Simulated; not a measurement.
# Ta₂₆SiN₂₇: single-point calculation (part 1 of 2)

The run: single-point calculation of Ta₂₆SiN₂₇ (defect cell, 54 atoms in the cell). Method and program: DFT PBE, scalar-relativistic, plane waves, PAW, spin-polarised.

The structure derives from an entry of the Crystallography Open Database.

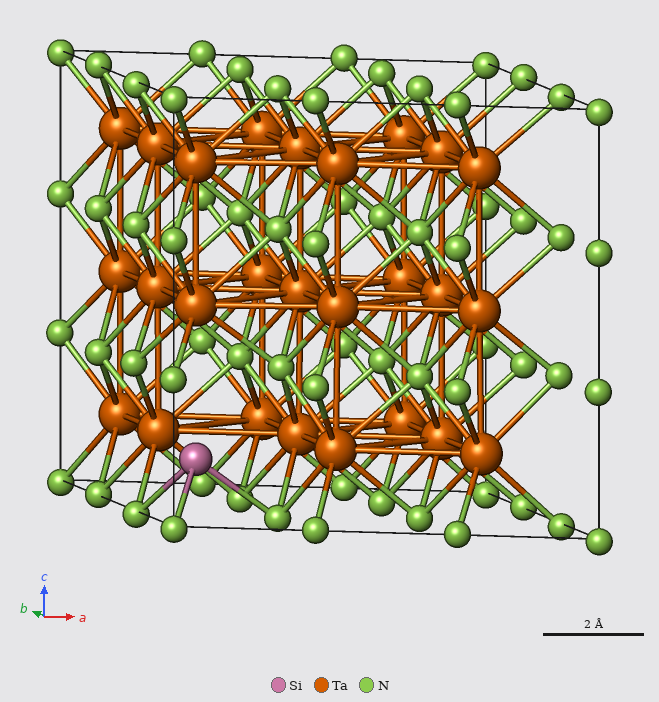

The structure as given in the input (ball-and-stick view of the cell of the calculation, seen slightly off an axis). An atom can appear more than once, as a periodic image.

Key numbers:

| quantity | value |
| --- | --- |
| outcome | converged |
| electrons treated | 477 |
| free energy | −269299.9750 eV |
| Fermi energy | 19.560 eV |
| gap on the k-point mesh | none (metallic) |
| net moment of the cell | 0.00 μB |
| integrated absolute moment | 0.00 μB |
| largest force (length of the vector) | 0.013 eV/Å |
| hardware | 8 threads of Arm Neoverse V1, 24 GiB of memory available, shared host |
| wall time | 4.8 min (CPU time 37 min) |
| peak memory | 7.3 GiB |

Remarks:

The program warns: some starting moments were not kept. Spin–orbit coupling is left out, which matters for Ta.

Input file:
```yaml
crystal:
  lattice:
    - [8.814, 0.0, 0.0]
    - [-4.407, 7.633148, 0.0]
    - [0.0, 0.0, 8.649]
  atoms:
    - { symbol: Si, position: [0.1086796893, 0.2150564848, 0.1362933792], spin: 0.2 }
    - { symbol: Ta, position: [0.111319341, 0.2226335783, 0.4944027261] }
    - { symbol: Ta, position: [0.1113239519, 0.222656158, 0.8280956321] }
    - { symbol: Ta, position: [0.1107898523, 0.5508383289, 0.1678208442] }
    - { symbol: Ta, position: [0.1101163443, 0.5555069984, 0.5005239117] }
    - { symbol: Ta, position: [0.1107520487, 0.555534862, 0.8335237696] }
    - { symbol: Ta, position: [0.1112851201, 0.8921670665, 0.1678233319] }
    - { symbol: Ta, position: [0.1100725419, 0.8880353046, 0.5003938529] }
    - { symbol: Ta, position: [0.1108321845, 0.8884958878, 0.8334698186] }
    - { symbol: Ta, position: [0.4399564398, 0.2219185423, 0.1677970283] }
    - { symbol: Ta, position: [0.4454046693, 0.223267617, 0.5004409542] }
    - { symbol: Ta, position: [0.4448630078, 0.2225094195, 0.8335092137] }
    - { symbol: Ta, position: [0.4404511865, 0.5510657387, 0.1678474543] }
    - { symbol: Ta, position: [0.4455087137, 0.5554882214, 0.500514607] }
    - { symbol: Ta, position: [0.4449007823, 0.5555169478, 0.8335237221] }
    - { symbol: Ta, position: [0.4444381841, 0.888685602, 0.1671620797] }
    - { symbol: Ta, position: [0.4445277311, 0.8889388507, 0.5003946705] }
    - { symbol: Ta, position: [0.4444896203, 0.8888389115, 0.8340423815] }
    - { symbol: Ta, position: [0.7823872748, 0.2220118544, 0.1677821926] }
    - { symbol: Ta, position: [0.7779564913, 0.2232631538, 0.5004614563] }
    - { symbol: Ta, position: [0.7777686036, 0.2225255614, 0.8335126458] }
    - { symbol: Ta, position: [0.7776763739, 0.5550873558, 0.1674871214] }
    - { symbol: Ta, position: [0.7778190389, 0.5554708013, 0.500720228] }
    - { symbol: Ta, position: [0.7778047586, 0.5554794861, 0.8342174868] }
    - { symbol: Ta, position: [0.7810775873, 0.8920873759, 0.1678339131] }
    - { symbol: Ta, position: [0.7780814352, 0.8880128082, 0.5004048395] }
    - { symbol: Ta, position: [0.7778084074, 0.8884817569, 0.8334738234] }
    - { symbol: "N", position: [0.0008517616, 0.0015305456, -0.0064858232], spin: 0.2 }
    - { symbol: "N", position: [-0.003781549, -0.0076813235, 0.3424371733], spin: 0.2 }
    - { symbol: "N", position: [-0.0002444371, -0.0006339812, 0.6654967526] }
    - { symbol: "N", position: [0.0001323277, 0.3331740339, -0.0077104254], spin: 0.2 }
    - { symbol: "N", position: [-0.0043032591, 0.3378382881, 0.3434194585], spin: 0.2 }
    - { symbol: "N", position: [-0.0003350901, 0.3336476393, 0.6655218747] }
    - { symbol: "N", position: [0.0004826429, 0.6667840838, 0.0019995957] }
    - { symbol: "N", position: [0.0001700177, 0.6666295388, 0.3327448415] }
    - { symbol: "N", position: [2.37471e-05, 0.6666210843, 0.667749241] }
    - { symbol: "N", position: [0.3331258872, -0.0001470599, 0.0011813978] }
    - { symbol: "N", position: [0.3331852265, -0.0002039228, 0.3330617354] }
    - { symbol: "N", position: [0.3333939381, -0.0001884713, 0.6675379259] }
    - { symbol: "N", position: [0.3328257161, 0.3329820643, -0.0074013172], spin: 0.2 }
    - { symbol: "N", position: [0.3420673167, 0.3377474388, 0.3432412105], spin: 0.2 }
    - { symbol: "N", position: [0.3340826956, 0.3336287244, 0.6655236085] }
    - { symbol: "N", position: [0.3331305676, 0.6660250513, 0.0012911803] }
    - { symbol: "N", position: [0.3332448758, 0.6662477522, 0.3330707968] }
    - { symbol: "N", position: [0.3335500746, 0.6669244892, 0.667546929] }
    - { symbol: "N", position: [0.666949887, -0.0001550564, 0.0011940487] }
    - { symbol: "N", position: [0.6668299772, -0.0002159126, 0.3330628955] }
    - { symbol: "N", position: [0.6665312928, -0.0002214942, 0.6675380598] }
    - { symbol: "N", position: [0.6663092492, 0.3324898222, 0.0020931771] }
    - { symbol: "N", position: [0.6664876573, 0.3328082979, 0.3326200023] }
    - { symbol: "N", position: [0.6666744445, 0.3332217666, 0.6677604788] }
    - { symbol: "N", position: [0.6664782132, 0.6667462363, 0.0019891638] }
    - { symbol: "N", position: [0.6666610101, 0.6666044726, 0.3327745082] }
    - { symbol: "N", position: [0.6667428431, 0.6666077354, 0.6677474604] }
magnetization:
  spin_polarized: true
basis:
  ecutwfc: 420
  fft_grid_basis: typed
kpoints:
  mp_grid: { grid: [3, 3, 2] }
hamiltonian:
  xc: pbe
  pseudopotentials: { kind: paw }
scf:
  occupations: { method: gaussian, width: 0.05 }
output:
  forces: true
  stress: false
  eigenvalues: true
  bader: true
  write_density: true
  volumetric_format: npy
  populations: true
```

Launch command:
```bash
dft run input.yaml --threads 8 --pin off --max-ram 16384MiB --backend cpu --events-out ev --progress --plain --runs-dir out
```

Log:
```
Engine: dft, aarch64-unknown-linux-gnu
Pseudopotentials: kind: paw
Pseudopotential: Si, paw, valence charge 4, recommended cutoff 420 eV (normal), Si.paw
Pseudopotential: Ta, paw, valence charge 13, recommended cutoff 420 eV (normal), Ta.paw
Pseudopotential: N, paw, valence charge 5, recommended cutoff 420 eV (normal), N.paw
Functional definition: PBE
  parameter kappa = 0.804
  parameter beta = 0.06672455060314922
  exchange = pbe_x(kappa = kappa, mu = beta*pi^2/3)
  correlation = pbe_c(beta = beta)
Crystal: 54 atoms, lattice volume = 581.892 Å³
Basis set: ecut = 420 eV, 11435 PW (Γ), exchange–correlation on 120×120×120 points (8 copies of the dense FFT grid, shifted against one another)
Bands: 294, of which v1, the nominal top of the filled ones, is band 239 counted from 1 (238 counted from 0)
Symmetry: 1 space group operations
Space group: P1 (ITA 1), of the structure as read, at distance tolerance 8.3e-5 Å
Magnetic group: BNS 1.1 (UNI 1), of the structure as read, at distance tolerance 8.3e-5 Å
k-points: 10 of 18 (time reversal used)
Non-local potential: Si, projectors of the file, l = 0: 2, l = 1: 2, l = 2: 2
Non-local potential: Ta, projectors of the file, l = 0: 3, l = 1: 2, l = 2: 2, l = 3: 1
Non-local potential: N, projectors of the file, l = 0: 2, l = 1: 2, l = 2: 1
PAW form: soft (Blöchl's): semilocal exchange-correlation on the pseudo side does not see the compensation charge
PAW one-centre angular grid: Si, 110 points (default); XC on 64 Gauss nodes
PAW one-centre angular grid: Ta, 590 points (default); XC on 64 Gauss nodes
PAW one-centre angular grid: N, 110 points (default); XC on 64 Gauss nodes
Initial density: superposition of atomic densities (chi_scale 0.1, normalization cell, long waves kept (reshape's long-wave potential 0.11 eV rms))
Starting moments: Σ|m| = 1.4 μB on 7 of 54 sites
Initial wavefunctions: pseudopotential atomic-orbital guess
Functional: x = pbe(κ = 0.804, μ = 0.2195149727645171), c = pbe(β = 0.06672455060314922)
SCF iter   1: F=—  HF=-269282.942358 eV  |F-HF|=—  |Δ(HF+E_count)|=         —  Δρ=2.86e-2 (↑2.86e-2 ↓2.61e-2)  dr2=2.88e1  dr2_m=1.03e-1  M=0.088 μB ∫|m|=0.239 μB  β_m=0.30  ethr=3.10e-3  ⟨swp⟩=5.8  Hψ=21659  notcnv=0  defer=267
Mixer restart at iter 1: flushing history
preconditioner: auto → Kerker (q_TF=auto, 2.639 Å⁻¹)  [metal: Δε(μ)=0.036 eV  Ē_g=9.825 eV  σ=0.050 eV  W_gap=0.38  n_scr=198 (ndim 8)  ℏωp=25.2 eV  f_vac=0.000  D(μ)=7.20/eV (n_scr^D=28)]
spin=Collinear: Kerker preconditioning applied to the charge; magnetization (m = ρ↑ − ρ↓) channel mixes plain (no charge-response kernel on spin).
SCF iter   2: F=—  HF=-269287.231688 eV  |F-HF|=—  |Δ(HF+E_count)|=    4.29e0  Δρ=2.02e-2 (↑2.02e-2 ↓1.94e-2)  dr2=1.36e1  dr2_m=5.52e-2  M=0.093 μB ∫|m|=0.196 μB  β_m=0.60  ethr=3.10e-3  ⟨swp⟩=1.1  Hψ=6782  notcnv=0  defer=343
SCF iter   3: F=—  HF=-269299.498232 eV  |F-HF|=—  |Δ(HF+E_count)|=    1.23e1  Δρ=6.11e-3 (↑5.76e-3 ↓6.11e-3)  dr2=8.89e-1  dr2_m=2.15e-3  M=0.046 μB ∫|m|=0.084 μB  β_m=0.70  ethr=2.84e-3  ⟨swp⟩=3.0  Hψ=7783  notcnv=0  defer=972
SCF iter   4: F=—  HF=-269299.896933 eV  |F-HF|=—  |Δ(HF+E_count)|=   3.99e-1  Δρ=1.96e-3 (↑1.96e-3 ↓1.92e-3)  dr2=8.47e-2  dr2_m=3.34e-5  M=0.023 μB ∫|m|=0.033 μB  β_m=0.79  ethr=1.86e-4  ⟨swp⟩=3.4  Hψ=9718  notcnv=0  defer=952
SCF iter   5: F=—  HF=-269299.974647 eV  |F-HF|=—  |Δ(HF+E_count)|=   7.77e-2  Δρ=7.13e-4 (↑7.11e-4 ↓7.13e-4)  dr2=1.59e-2  dr2_m=6.88e-6  M=0.014 μB ∫|m|=0.018 μB  β_m=0.83  ethr=1.78e-5  ⟨swp⟩=2.0  Hψ=8522  notcnv=0  defer=952
SCF iter   6: F=—  HF=-269299.975033 eV  |F-HF|=—  |Δ(HF+E_count)|=   3.86e-4  Δρ=1.94e-4 (↑1.92e-4 ↓1.94e-4)  dr2=1.66e-3  dr2_m=8.53e-7  M=0.007 μB ∫|m|=0.008 μB  β_m=0.92  ethr=3.34e-6  ⟨swp⟩=2.0  Hψ=8207  notcnv=0  defer=952
SCF iter   7: F=—  HF=-269299.975094 eV  |F-HF|=—  |Δ(HF+E_count)|=   6.14e-5  Δρ=5.98e-5 (↑5.98e-5 ↓5.94e-5)  dr2=1.36e-4  dr2_m=1.25e-7  M=0.002 μB ∫|m|=0.003 μB  β_m=0.96  ethr=3.48e-7  ⟨swp⟩=2.0  Hψ=8101  notcnv=0  defer=952
SCF iter   8: F=—  HF=-269299.975091 eV  |F-HF|=—  |Δ(HF+E_count)|=   3.38e-6  Δρ=2.57e-5 (↑2.57e-5 ↓2.55e-5)  dr2=3.14e-5  dr2_m=2.03e-8  M=0.001 μB ∫|m|=0.001 μB  β_m=0.91  ethr=2.85e-8  ⟨swp⟩=2.0  Hψ=8564  notcnv=0  defer=952
SCF iter   9: F=—  HF=-269299.975025 eV  |F-HF|=—  |Δ(HF+E_count)|=   6.58e-5  Δρ=1.04e-5 (↑1.04e-5 ↓1.04e-5)  dr2=3.82e-6  dr2_m=4.27e-9  M=0.000 μB ∫|m|=0.001 μB  β_m=0.90  ethr=6.59e-9  ⟨swp⟩=2.0  Hψ=8423  notcnv=0  defer=952
SCF iter  10: F=—  HF=-269299.975025 eV  |F-HF|=—  |Δ(HF+E_count)|=   5.33e-7  Δρ=3.80e-6 (↑3.80e-6 ↓3.75e-6)  dr2=7.97e-7  dr2_m=7.31e-10  M=0.000 μB ∫|m|=0.000 μB  β_m=0.89  ethr=8.01e-10  ⟨swp⟩=2.0  Hψ=8569  notcnv=0  defer=952
SCF iter  11: F=-269299.975025 eV  HF=-269299.975025 eV  |F-HF|=4.54e-8  |Δ(HF+E_count)|=   9.66e-8  Δρ=1.37e-6 (↑1.37e-6 ↓1.28e-6)  dr2=6.81e-8  dr2_m=9.96e-11  M=0.000 μB ∫|m|=0.000 μB  ethr=2.10e-11  ⟨swp⟩=13.4  Hψ=30550  notcnv=0
SCF 1 converged in 11 iterations: F = -269299.975025 eV  dr2 = 6.81e-8
  greatest PAW one-centre occupation: 0.999 electrons in one spin orbital (limit 2), on the Ta atom at site 2 (counted from 0), in its partial waves of l = 0
```

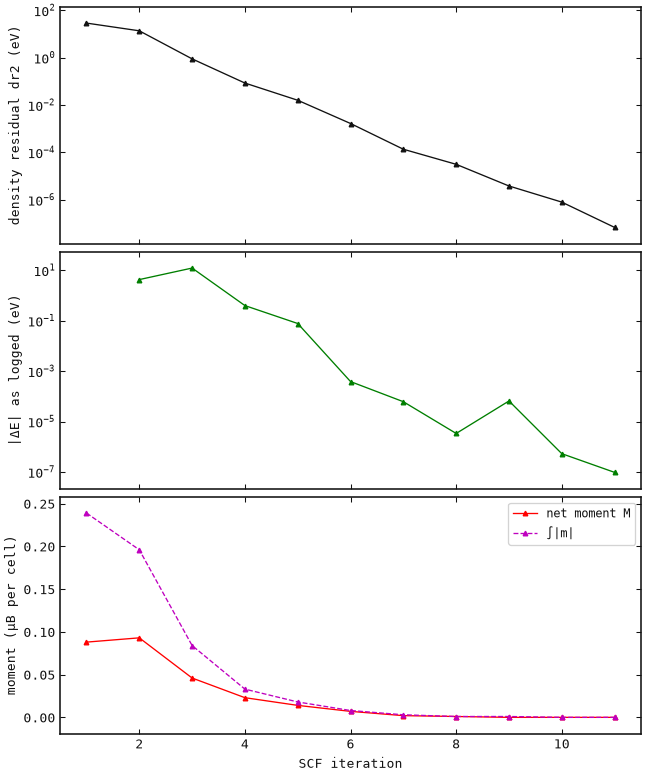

Convergence of the self-consistent field: density residual dr2, size of the energy change and magnetic moment against the SCF iteration. The residual falls at every step. The net moment stays at 0.0 μB per cell, and ∫|m| falls to zero.

```
WARN: the starting moments were not kept: the SCF closed with an absolute magnetisation of 8.2e-5 μB, where they sum to 1.4 μB in size (7 sites). That is at most 0.1 of that sum. Measured as dr2_m measures the in/out step, that magnetisation stands 1.2e-10 eV from none, at or under the dr2_threshold of 1.0e-7 eV: it is no larger than a step whose dr2_m would equal this threshold. The system may hold no moment; this SCF shows only that its start led to no more than that. To try another start: raise the starting moments (crystal.atoms[].spin, magnetization.per_species, magnetization.initial_magnetization, or on a non-collinear deck that types none of these the spinor_matrix: blocks that start its atoms; where the total moment is fixed, keep their sum and leave initial_magnetization as it is; typed ones take the place of any that the run laid by itself, positive ones on a crystal's lanthanoids without a Hubbard term where scf.initial_density.shell_occupations: [] is typed) or, if the notice of its spin-set hold's release reads "site moments contracting" or "site moments show no strong build", lengthen the hold (scf.mixing.spin_hold: { on: { confirm: 4 } }). Each may lead to a state that holds a moment. A second SCF, from the converged charge density, with the starting moments and any scf.initial_density.shell_occupations laid on it anew, would have followed, and was not run: the deck does not ask for one (magnetization.retry_lost_moments is false, the default). To let it run, set magnetization.retry_lost_moments: true and run the deck again, where that key's refused combinations let it; where memory then withholds it, that run's warning says so.
SCF converged after 11 iterations
Magnetization: 0.0001 μB (238.5000 up, 238.5000 down)
Absolute magnetization: 0.0001 μB (∫|ρ↑−ρ↓|, with the PAW one-centre terms)
Spin contamination: 0.0000 ħ² per cell (⟨S²⟩ above its minimum at these occupations)
Per-site moments (μB) at R_I (Å): [(1.8092062364708822e-7, 0.8435148271364076), (1.9808069866511844e-6, 0.9046537722727355), (1.5759255498596354e-6, 0.9098884373470527), (2.4246346447360843e-6, 0.9156587777086316), (1.4204709592773775e-7, 0.8856102183760441), (6.188253205759595e-8, 0.9005810836278716), (4.781691262449727e-7, 0.9142496376673683), (9.470626320773478e-8, 0.8886162129968282), (3.469463933712427e-8, 0.9050691599617315), (1.2677537756311826e-6, 0.9148985726411163), (4.51441942784953e-7, 0.886185983174001), (3.6138881740627695e-7, 0.9016747490143706), (2.104169161557456e-6, 0.9154255543237648), (4.289085831538549e-8, 0.8861545377374375), (-2.990366240588082e-8, 0.9017035044307644), (1.7969089347422932e-6, 0.9168066926962489), (1.9041641357266399e-6, 0.9188154124322157), (1.1932965286497403e-6, 0.9171027728195821), (1.6674513903788698e-6, 0.9151985026888745), (4.430408383801212e-7, 0.885653658215513), (3.54740645257056e-7, 0.9006129102265387), (9.664644848033874e-7, 0.914839701380615), (9.592380638276498e-7, 0.9190325235300014), (6.150705156561311e-7, 0.9177057310152467), (5.752123409938714e-7, 0.9143321920684613), (1.0841461211573017e-8, 0.8886383702477406), (-5.6507564220985144e-8, 0.9051292179544018), (1.36881194289384e-6, 0.8435148271364076), (1.7877776149339067e-6, 0.8886162129968282), (-1.3166467651982044e-7, 0.9114973292002981), (8.719420601887556e-7, 0.8795539461847063), (1.3623650413784808e-6, 0.8856102183760441), (-2.1391784977276198e-7, 0.9098884373470527), (2.0150567068648119e-7, 0.916925096072558), (4.1150051567870576e-7, 0.9156440443059727), (-6.345498037922029e-8, 0.9151991118717342), (-2.0380851919670296e-7, 0.917272738957599), (-1.6042401204061795e-7, 0.9142496376673683), (-2.6110405103448626e-7, 0.9173578499963838), (1.0457043540333432e-6, 0.8725682701610687), (1.548294156925034e-6, 0.8861545377374375), (-2.0617757535554698e-7, 0.9101474567367618), (-2.8684005227321304e-7, 0.9174551308744407), (-2.7946800083864303e-7, 0.9154255543237648), (-2.2432103372629822e-7, 0.9171027728195821), (-2.104250266660761e-7, 0.9173207468172999), (-1.7538384089563737e-7, 0.9143321920684613), (-2.4744906266728493e-7, 0.9173958820384404), (3.7615628740908035e-8, 0.9162066893453963), (2.04613545996963e-7, 0.914839701380615), (-1.2929714199890477e-7, 0.9150895576196626), (2.690683151172329e-7, 0.9170711387634222), (4.976387992884802e-7, 0.9158055816645452), (-4.644743222474354e-8, 0.9152309541560337)]
Free energy (F): -269299.975025 eV
Harris-Foulkes:  -269299.975025 eV  (|F-HF|=4.54e-8)
Internal energy: -269299.961330 eV  (E = F + TS)
E sigma→0 (E₀):  -269299.968177 eV
Entropy (-TS):   -0.013695 eV (-0.254 meV/atom)
Fermi energy:    19.559843 eV
--- Per-component energies (eV) ---
  E_band       = -1412.706085
  E_kinetic    = 13163.819235
  E_local      = -16638.284744  (includes V_loc(G=0)·N_el)
  E_nonlocal   = 1624.054743
  E_hartree    = 5689.670037
  E_xc         = -7397.997213
  E_vxc        = -7470.277449  (∫ρ·V_xc dr)
  E_paw        = -222269.868929  (= ΣΔE_a)
  E_vpaw       = -3471.366932  (= ΣTr[D̂ρ^β])
  E_aug_tail   = 0.005446  (compensation charges beyond the density's cutoff)
  E_ewald      = -43471.359904
  E_smearing   = -0.013695  (= −TS)
  E_closure    = -0.000000  (closes the sum)
  Σ components = -269299.975025   (vs F -269299.975025, Δ=0.00e0)
--- Forces (eV/Å), atoms counted from 1 ---
  atom   1  Si    -0.00403157    -0.01161203     0.00350025
  atom   2  Ta     0.00211997     0.00522134    -0.00985571
  atom   3  Ta    -0.00140621     0.00429116     0.00293981
  atom   4  Ta    -0.00570946     0.00364520    -0.00077989
  atom   5  Ta     0.00108441     0.00326022    -0.00041117
  atom   6  Ta     0.00019342    -0.00260306     0.00074111
  atom   7  Ta     0.00104856    -0.00433586     0.00011304
  atom   8  Ta     0.00097371    -0.00117966    -0.00172531
  atom   9  Ta    -0.00085329    -0.00079845    -0.00213095
  atom  10  Ta     0.00059953     0.00111273    -0.00226661
  atom  11  Ta     0.00140417    -0.00019552    -0.00002279
  atom  12  Ta    -0.00202270     0.00187544     0.00189219
  atom  13  Ta     0.00362368     0.00147739    -0.00255395
  atom  14  Ta    -0.00053843     0.00172701    -0.00020487
  atom  15  Ta    -0.00127287    -0.00394200     0.00336363
  atom  16  Ta     0.00248739     0.00137253     0.00036000
  atom  17  Ta     0.00145277    -0.00035529     0.00228092
  atom  18  Ta     0.00099008     0.00027224    -0.00386607
  atom  19  Ta     0.00192257    -0.00354262    -0.00208650
  atom  20  Ta    -0.00193770     0.00023809    -0.00128002
  atom  21  Ta     0.00236198     0.00277585     0.00160306
  atom  22  Ta     0.00051145    -0.00163932    -0.00056643
  atom  23  Ta    -0.00180738    -0.00076710     0.00181686
  atom  24  Ta     0.00044652    -0.00032051    -0.00189847
  atom  25  Ta    -0.00348717     0.00413320    -0.00114432
  atom  26  Ta    -0.00032587    -0.00073983    -0.00279475
  atom  27  Ta     0.00144711     0.00115146    -0.00013643
  atom  28  N      0.00106949    -0.00122901    -0.00205538
  atom  29  N      0.00073317     0.00140678     0.00569760
  atom  30  N     -0.00026350    -0.00106539     0.00621794
  atom  31  N     -0.00515869     0.00497775    -0.00571209
  atom  32  N      0.00584705    -0.00101120     0.00000368
  atom  33  N     -0.00091902    -0.00051099     0.00632750
  atom  34  N      0.00014653     0.00074621     0.00090367
  atom  35  N      0.00147423     0.00041314    -0.00149472
  atom  36  N     -0.00072535    -0.00080133     0.00042212
  atom  37  N     -0.00235665     0.00021652    -0.00035720
  atom  38  N     -0.00261592    -0.00037630     0.00303943
  atom  39  N     -0.00060368     0.00021690    -0.00091829
  atom  40  N      0.00620404     0.00418063    -0.00765368
  atom  41  N     -0.00409503    -0.00139876     0.00164654
  atom  42  N      0.00065561    -0.00045360     0.00617749
  atom  43  N     -0.00076854    -0.00310103    -0.00101532
  atom  44  N     -0.00098461    -0.00175504     0.00352325
  atom  45  N     -0.00017930    -0.00057987    -0.00104648
  atom  46  N      0.00219336     0.00083206    -0.00028561
  atom  47  N      0.00122302    -0.00041991     0.00306249
  atom  48  N      0.00042349     0.00036815    -0.00095027
  atom  49  N      0.00130655    -0.00065805     0.00106313
```
